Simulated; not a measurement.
# CH₄BClF₂Si: one molecule under many settings, part 2 of 2

Gaussian basis; the settings change from run to run.

## Step 7: PBE-QIDH/x2c-TZVPPall

This run has charge -1, multiplicity 2.

in.yaml reads:

```yaml
crystal:
  periodic: [false, false, false]
  atoms:
    - {symbol: B, position_ang: [-0.158784, -1.048090, 0.250362]}
    - {symbol: C, position_ang: [0.684898, -0.792646, -0.936523]}
    - {symbol: F, position_ang: [1.967567, -0.579453, -0.927468]}
    - {symbol: F, position_ang: [0.254655, -0.642090, -2.149349]}
    - {symbol: Si, position_ang: [-0.332189, 0.976213, 0.623752]}
    - {symbol: Cl, position_ang: [-1.252257, 2.040329, -0.876876]}
    - {symbol: H, position_ang: [-1.292554, -1.366361, 0.045079]}
    - {symbol: H, position_ang: [0.440166, -1.293711, 1.262373]}
    - {symbol: H, position_ang: [-1.202873, 1.032103, 1.820247]}
    - {symbol: H, position_ang: [0.974372, 1.622606, 0.891403]}
basis:
  gaussian: {orbitals: x2c-TZVPPall}
total_charge: -1
magnetization: {spin_polarized: true, initial_magnetization: 1}
hamiltonian: {xc: {name: PBE-QIDH}}
output: {forces: true}
```

Run with:

```
> dft run in.yaml --threads 4 --pin off --events-out ev --progress --plain --max-ram 10444MiB
```

The log of the run (excerpt; [...] marks lines left out):

```text
Functional definition: PBE-QIDH
  name "PBE-QIDH"
  cite "Brémond, Sancho-García, Pérez-Jiménez & Adamo, J. Chem. Phys. 141, 031101 (2014) doi:10.1063/1.4890314"
  cite "Perdew, Burke & Ernzerhof, Phys. Rev. Lett. 77, 3865 (1996) doi:10.1103/PhysRevLett.77.3865"
[...]
1616 factors; integrals over basis functions are off by at most 1.1e-3 eV
[...]
mean field -27645.57717996 eV, -1015.9562225183 hartree, gradient 3.8e-6 eV, S^2 0.769689; 0 other end points of the search recorded, 0 dependent functions left out
14 core orbitals not correlated: weight in the atoms' cores, before any rotation towards them, 1.000 or more for the frozen orbitals, at most 0.000 for the correlated occupied ones
reference -27645.57719292 eV, -1015.9562229947 hartree; 19, 18 occupied and 231, 232 virtual orbitals, 1616 factors
second order -33.17570538 eV of doubles, -0.00000000 eV of singles
[...]
Relativity: scalar
Atom 0 at    -0.158784    -1.048090     0.250362 Å, force    -0.757293     1.796583     1.175429 eV/Å
Atom 1 at     0.684898    -0.792646    -0.936523 Å, force    -0.149325    -1.491993     0.239670 eV/Å
Atom 2 at     1.967567    -0.579453    -0.927468 Å, force     2.612321     0.465281     0.034681 eV/Å
Atom 3 at     0.254655    -0.642090    -2.149349 Å, force    -0.871036     0.305858    -2.588965 eV/Å
Atom 4 at    -0.332189     0.976213     0.623752 Å, force    -0.177584    -1.936289     0.877262 eV/Å
Atom 5 at    -1.252257     2.040329    -0.876876 Å, force    -0.282103     0.606372    -0.443005 eV/Å
Atom 6 at    -1.292554    -1.366361     0.045079 Å, force    -0.110820    -0.489285     0.077506 eV/Å
Atom 7 at     0.440166    -1.293711     1.262373 Å, force     0.002383    -0.587218     0.151895 eV/Å
Atom 8 at    -1.202873     1.032103     1.820247 Å, force    -0.207556     1.007488     0.448281 eV/Å
Atom 9 at     0.974372     1.622606     0.891403 Å, force    -0.058988     0.323204     0.027246 eV/Å
Dipole moment:     0.102273     0.427035    -0.342835 e Å
```

Wall time 73 s (4 threads, shared host); peak memory 1.4 GiB.

Largest force 2.749 eV/Å, ⟨S²⟩ 0.770.

## Step 8: B3LYP/cc-pVTZ

Set apart from the defaults: atoms shaken by 0.03 Å, D3(BJ) dispersion, high accuracy, the search for lower states set to full.

in.yaml reads:

```yaml
crystal:
  periodic: [false, false, false]
  atoms:
    - {symbol: B, position_ang: [-0.147407, -1.067060, 0.258656]}
    - {symbol: C, position_ang: [0.651366, -0.779366, -0.977042]}
    - {symbol: F, position_ang: [2.025914, -0.567863, -0.909264]}
    - {symbol: F, position_ang: [0.250702, -0.675213, -2.139500]}
    - {symbol: Si, position_ang: [-0.340863, 1.007056, 0.639122]}
    - {symbol: Cl, position_ang: [-1.215732, 2.025538, -0.831429]}
    - {symbol: H, position_ang: [-1.291257, -1.381122, 0.040884]}
    - {symbol: H, position_ang: [0.474693, -1.329092, 1.249584]}
    - {symbol: H, position_ang: [-1.210620, 1.021482, 1.809445]}
    - {symbol: H, position_ang: [0.983957, 1.632583, 0.868107]}
basis:
  gaussian: {orbitals: cc-pVTZ}
hamiltonian: {xc: {name: B3LYP}, dispersion: d3bj}
accuracy: high
scf: {lower_state_search: full}
```

Launched as before.

The log of the run (excerpt; [...] marks lines left out):

```text
Functional definition: B3LYP
  name "B3LYP"
  cite "Stephens, Devlin, Chabalowski & Frisch, J. Phys. Chem. 98, 11623 (1994) doi:10.1021/j100096a001"
  cite "Becke, Phys. Rev. A 38, 3098 (1988) doi:10.1103/PhysRevA.38.3098"
  cite "Lee, Yang & Parr, Phys. Rev. B 37, 785 (1988) doi:10.1103/PhysRevB.37.785"
  cite "Vosko, Wilk & Nusair, Can. J. Phys. 58, 1200 (1980) doi:10.1139/p80-159"
[...]
4290 factors; integrals over basis functions are off by at most 5.2e-9 eV
[...]
mean field -27617.10588717 eV, -1014.9099218069 hartree, gradient 6.3e-8 eV, S^2 0.000000; 0 other end points of the search recorded, 0 dependent functions left out
reference -27617.10593079 eV, -1014.9099234099 hartree; 32, 32 occupied and 212, 212 virtual orbitals, 4290 factors
Total energy: -27617.55819686 eV, -1014.9265438813 hartree
```

It took 29 s on 4 threads, shared host; peak memory 1.8 GiB.

## Step 9: rPW86-PBE/cc-pVTZ

This run has coordinates scaled by 1.12, rVV10 dispersion.

in.yaml reads:

```yaml
crystal:
  periodic: [false, false, false]
  atoms:
    - {symbol: B, position_ang: [-0.177838, -1.173861, 0.280406]}
    - {symbol: C, position_ang: [0.767086, -0.887764, -1.048906]}
    - {symbol: F, position_ang: [2.203675, -0.648988, -1.038764]}
    - {symbol: F, position_ang: [0.285213, -0.719141, -2.407271]}
    - {symbol: Si, position_ang: [-0.372051, 1.093358, 0.698602]}
    - {symbol: Cl, position_ang: [-1.402528, 2.285169, -0.982102]}
    - {symbol: H, position_ang: [-1.447660, -1.530324, 0.050488]}
    - {symbol: H, position_ang: [0.492986, -1.448956, 1.413858]}
    - {symbol: H, position_ang: [-1.347218, 1.155956, 2.038677]}
    - {symbol: H, position_ang: [1.091297, 1.817319, 0.998371]}
basis:
  gaussian: {orbitals: cc-pVTZ}
hamiltonian: {xc: {name: rPW86-PBE}, dispersion: rvv10}
output: {forces: true}
```

Same command.

The log of the run (excerpt; [...] marks lines left out):

```text
Functional definition: rPW86-PBE+rVV10
  name "rPW86-PBE+rVV10"
  cite "Murray, Lee & Langreth, J. Chem. Theory Comput. 5, 2754 (2009) doi:10.1021/ct900365q"
  cite "Perdew, Burke & Ernzerhof, Phys. Rev. Lett. 77, 3865 (1996) doi:10.1103/PhysRevLett.77.3865"
  cite "Vydrov & Van Voorhis, J. Chem. Phys. 133, 244103 (2010) doi:10.1063/1.3521275"
  cite "Sabatini, Gorni & de Gironcoli, Phys. Rev. B 87, 041108(R) (2013) doi:10.1103/PhysRevB.87.041108"
  parent "pbe"
[...]
1456 factors; their error is unknown
[...]
mean field -27639.02178336 eV, -1015.7153161368 hartree, gradient 1.2e-5 eV, S^2 0.000000; 0 other end points of the search recorded, 0 dependent functions left out
[...]
reference -27639.02189904 eV, -1015.7153203880 hartree; 32, 32 occupied and 212, 212 virtual orbitals, 1456 factors
Total energy: -27639.02189904 eV, -1015.7153203880 hartree
Atom 0 at    -0.177838    -1.173861     0.280406 Å, force     0.479512     0.591870    -0.668195 eV/Å
Atom 1 at     0.767086    -0.887764    -1.048906 Å, force     0.370786     0.433427    -0.713032 eV/Å
Atom 2 at     2.203675    -0.648988    -1.038764 Å, force    -3.912579    -0.535303    -0.206294 eV/Å
Atom 3 at     0.285213    -0.719141    -2.407271 Å, force     1.523166    -0.344760     3.731197 eV/Å
Atom 4 at    -0.372051     1.093358     0.698602 Å, force    -0.032194     0.829749     0.048098 eV/Å
Atom 5 at    -1.402528     2.285169    -0.982102 Å, force     0.985748    -1.160572     1.615942 eV/Å
Atom 6 at    -1.447660    -1.530324     0.050488 Å, force     2.335542     0.615731     0.286747 eV/Å
Atom 7 at     0.492986    -1.448956     1.413858 Å, force    -1.073285     0.469297    -2.060728 eV/Å
Atom 8 at    -1.347218     1.155956     2.038677 Å, force     1.116798    -0.063607    -1.637249 eV/Å
Atom 9 at     1.091297     1.817319     0.998371 Å, force    -1.793493    -0.835834    -0.396486 eV/Å
Dipole moment:     0.159591    -0.155388     0.293809 e Å
```

Run time: 12 s. Hardware: 4 threads, shared host.

Largest force 4.045 eV/Å, dipole 1.77 D.

## Step 10: wPBEh/aug-cc-pVTZ

This run has atoms shaken by 0.03 Å.

in.yaml reads:

```yaml
crystal:
  periodic: [false, false, false]
  atoms:
    - {symbol: B, position_ang: [-0.127745, -1.017320, 0.212390]}
    - {symbol: C, position_ang: [0.699051, -0.784334, -0.928676]}
    - {symbol: F, position_ang: [1.894595, -0.639558, -0.943610]}
    - {symbol: F, position_ang: [0.236888, -0.630043, -2.140725]}
    - {symbol: Si, position_ang: [-0.298865, 0.978912, 0.651001]}
    - {symbol: Cl, position_ang: [-1.196257, 2.074970, -0.856733]}
    - {symbol: H, position_ang: [-1.306580, -1.328844, 0.066540]}
    - {symbol: H, position_ang: [0.393130, -1.291408, 1.254106]}
    - {symbol: H, position_ang: [-1.152031, 1.041925, 1.811558]}
    - {symbol: H, position_ang: [1.009945, 1.655994, 0.873466]}
basis:
  gaussian: {orbitals: aug-cc-pVTZ}
hamiltonian: {xc: {name: wPBEh}}
```

The command is unchanged.

The log of the run (excerpt; [...] marks lines left out):

```text
Functional definition: wPBEh
  name "wPBEh"
  cite "Heyd, Scuseria & Ernzerhof, J. Chem. Phys. 118, 8207 (2003) doi:10.1063/1.1564060"
  cite "Krukau, Vydrov, Izmaylov & Scuseria, J. Chem. Phys. 125, 224106 (2006) doi:10.1063/1.2404663"
  cite "Heyd & Scuseria, J. Chem. Phys. 120, 7274 (2004) doi:10.1063/1.1668634"
  cite "Ernzerhof & Perdew, J. Chem. Phys. 109, 3313 (1998) doi:10.1063/1.476928"
  cite "Perdew, Burke & Ernzerhof, Phys. Rev. Lett. 77, 3865 (1996) doi:10.1103/PhysRevLett.77.3865"
  parent pbe
[...]
1840 factors; their error is unknown
146 factors; integrals over basis functions are off by at most 1.1e-6 eV
[...]
mean field -27602.86688358 eV, -1014.3866480764 hartree, gradient 3.9e-5 eV, S^2 0.000000; 0 other end points of the search recorded, 0 dependent functions left out
reference -27602.86695017 eV, -1014.3866505237 hartree; 32, 32 occupied and 344, 344 virtual orbitals, 1840 factors
Total energy: -27602.86695017 eV, -1014.3866505237 hartree
```

It took 18 s on 4 threads, shared host; peak memory 1.3 GiB.

## Step 11: All runs side by side

| level | charge | multiplicity | geometry | functions | energy (eV) | time |
| --- | --- | --- | --- | --- | --- | --- |
| PBE-QIDH/def2-TZVPP | 0 | 1 | shaken | 264 | -27595.099 | 48 s |
| B97/6-31++G** | 0 | 1 | relaxed | 146 | -27607.125 | 36 s |
| PBE-QIDH/def2-TZVPD | 0 | 1 | relaxed | 279 | -27595.964 | 52 s |
| B3LYP5/aug-pcseg-2 | 1 | 2 | scaled | 376 | -27600.881 | 34 s |
| BLYP/aug-cc-pVDZ | 1 | 2 | relaxed, point charge | 182 | -27599.933 | 36 s |
| PBE-QIDH/x2c-TZVPPall | -1 | 2 | relaxed | 264 | -27656.636 | 73 s |
| B3LYP/cc-pVTZ | 0 | 1 | shaken | 244 | -27617.558 | 29 s |
| rPW86-PBE/cc-pVTZ | 0 | 1 | scaled | 244 | -27639.022 | 12 s |
| wPBEh/aug-cc-pVTZ | 0 | 1 | shaken | 376 | -27602.867 | 18 s |

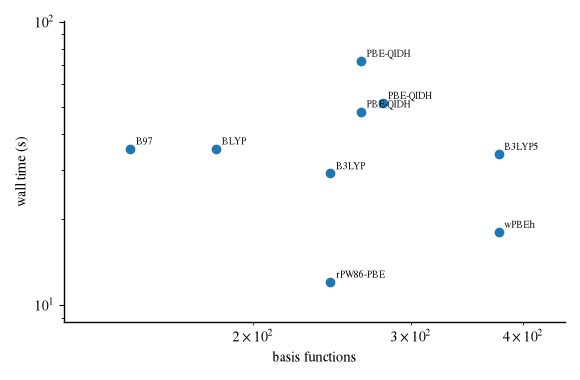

Wall time against the number of basis functions (shared host).

## Step 12: Results

What follows sums up all 2 parts.

| quantity | value |
| --- | --- |
| runs | 9 |
| quickest | rPW86-PBE/cc-pVTZ, 12 s |
| slowest | PBE-QIDH/x2c-TZVPPall, 73 s |
| spread of total energies, same state and geometry | 11.2 eV |
| dipole, same state and geometry | 1.02 to 1.25 D |

In words: Run time spans a factor of 6, from rPW86-PBE/cc-pVTZ to PBE-QIDH/x2c-TZVPPall. The jobs differ in tasks and options as well as level. The totals spread over 11 eV; they can't be compared across methods or bases. At the PBE0-D4/def2-TZVP geometry and in the same state, runs without warnings or point charges leave forces up to 0.88 eV/Å (B97/6-31++G**), against 4.0 eV/Å where the atoms were moved.
